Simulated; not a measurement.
# How the atoms sit in CrPdO₂

CrPdO₂ in the trigonal space group R3̄m, with a = 2.913 Å and c = 17.961 Å. The picture shows the structure after relaxing cell and atoms with PBEsol.

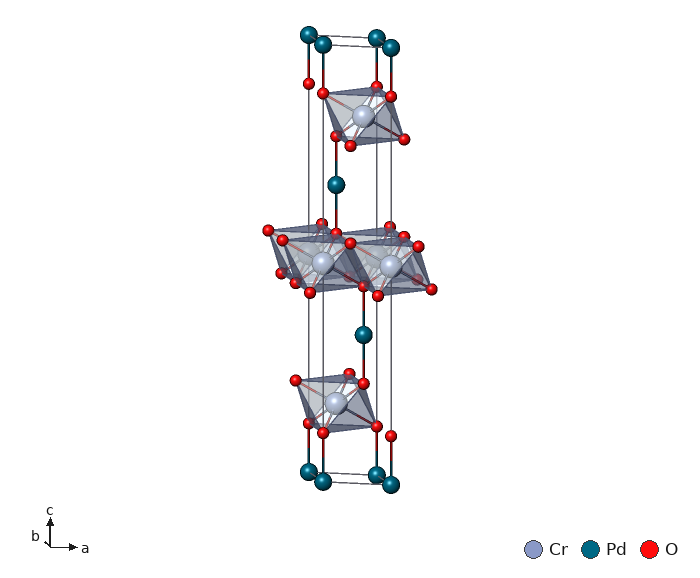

The Cr atoms sit inside the shaded polyhedra. The frame is the conventional cell. Atoms beyond the cell are drawn where they complete the neighbours of those inside.

Around each Cr lie six O, at the corners of a distorted octahedron, 1.95 Å away. Around each Pd lie two O, in a straight line, 2.00 Å away. The CrO₆ octahedra share edges with one another. Each O is bound to three Cr and one Pd. The bonds link all atoms into one three-dimensional net.

With 3 formula units in a cell of 132.0 Å³ the density is 7.19 g/cm³.

The run (cell relaxation, PBEsol, spin-polarised, CrPdO2, 8 atoms, k-mesh 15×15×15, cutoff 420 eV) took 8.1 min on 4 threads of Arm Neoverse V1, shared host.
